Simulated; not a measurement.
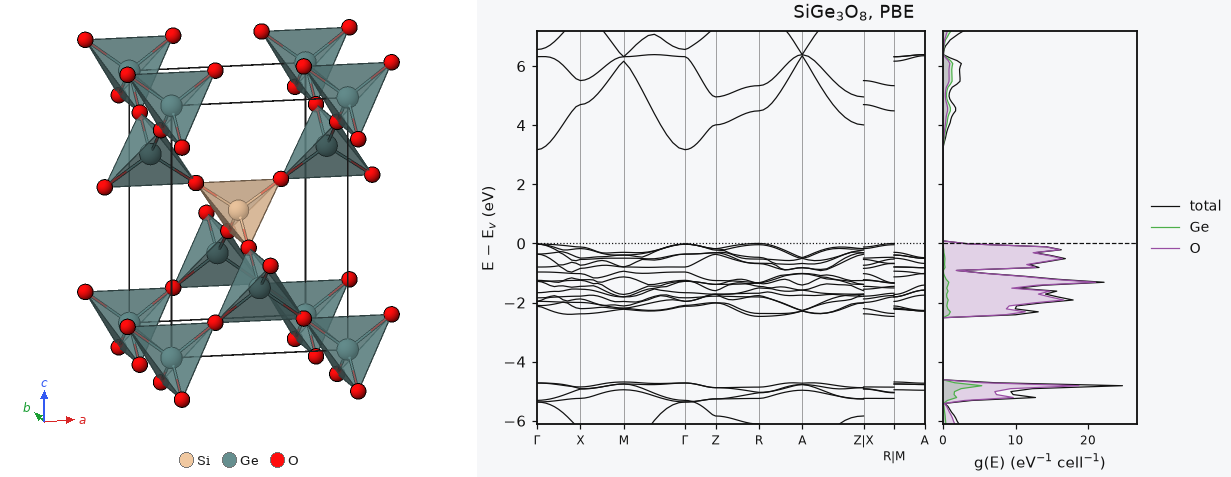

What does this figure show?

Band structure and density of states of SiGe$_{3}$O$_{8}$, space group P-4m2, 12 atoms in the cell, beside the structure. Level of theory: DFT PBE, scalar-relativistic, plane waves, PAW, no spin polarisation, 4×4×4 k mesh, 420 eV cutoff. Energies are counted from the top of the valence band. The partial curves are projected on Löwdin-orthogonalised atomic shells.

The material is gapped. The gap along this path is 3.17 eV, from the valence-band top at R to the conduction-band bottom at Γ; the smallest direct gap, at Γ, is only slightly larger at 3.19 eV. The top valence level at R is a single band, not degenerate (spin aside). The next level lies only 0.04 eV lower. The top valence band spans 0.5 eV and the lowest conduction band 3.2 eV. The direct gaps are 6.83 eV at A, 3.19 eV at Γ and 4.82 eV at X.

The structure is an invented one, so it need not be a known or stable phase.

Run time: the PBE single point behind this (12 atoms in its input) took 2.8 min (wall time) on one thread of Intel Xeon at 2.7 GHz, with a peak memory of 1.1 GiB. The host was shared, so the time is rough. The program was a development build.
